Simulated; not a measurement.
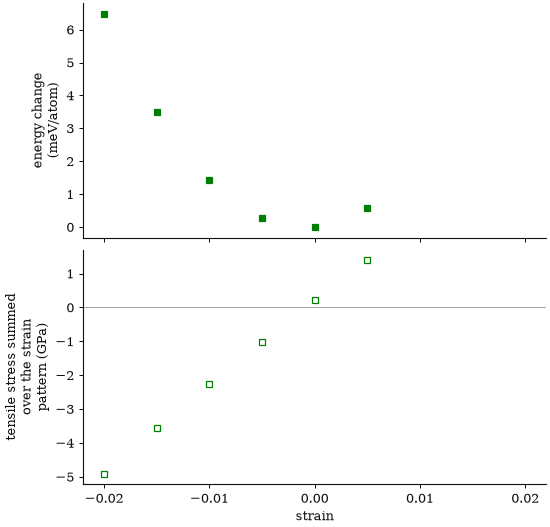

The picture above shows the energy change and tensile stress summed over the strain pattern against strain for TePt, space group R-3m (No. 166).

Structure:
```yaml
crystal:
  lattice:
    - [1.98157, 1.14406, 6.66103]
    - [-1.98157, 1.14406, 6.66103]
    - [0.00000, -2.28812, 6.66103]
  atoms:
    - { symbol: Te, position: [0.59800, 0.59800, 0.59800] }
    - { symbol: Te, position: [0.40200, 0.40200, 0.40200] }
    - { symbol: Pt, position: [0.87033, 0.87033, 0.87033] }
    - { symbol: Pt, position: [0.12967, 0.12967, 0.12967] }
```

Calculation: homogeneous strain of a crystal along one Voigt pattern with engineering shear, fractional coordinates fixed, by plane-wave density functional theory with PAW datasets, free energies less that of the undisturbed cell; scalar-relativistic. Level: PBEsol, no spin polarisation.

wave cutoff 420 eV; k mesh 12×12×12; occupations Gaussian; smearing width 0.15 eV; k shift (0, 0, 0) (mesh steps); start as given; strain pattern (1, 0, 0, 0, 0, 0) (xx yy zz yz xz xy with engineering shear).

The points at strain 0.010, 0.015 and 0.020 are left out of the plot. What values does the calculation give there?

| strain | energy change (meV/atom) | tensile stress summed over the strain pattern (GPa) |
| --- | --- | --- |
| 0.010 | 1.96 | 2.536 |
| 0.015 | 4.15 | 3.640 |
| 0.020 | 7.10 | 4.707 |

Keep in mind: reference crystal is not relaxed.

Run times: 9 of the runs behind this (PBEsol single point; inputs of 4 atoms) took 53 s to 3.3 min of wall time each (median 2.3 min), on one thread of Arm Neoverse N1. Launch command: `dft run input.yaml --threads 1 --pin off --max-ram 2560MiB --backend cpu --events-out ev --progress --plain --runs-dir out`. The hosts were shared, and the program was a development build.
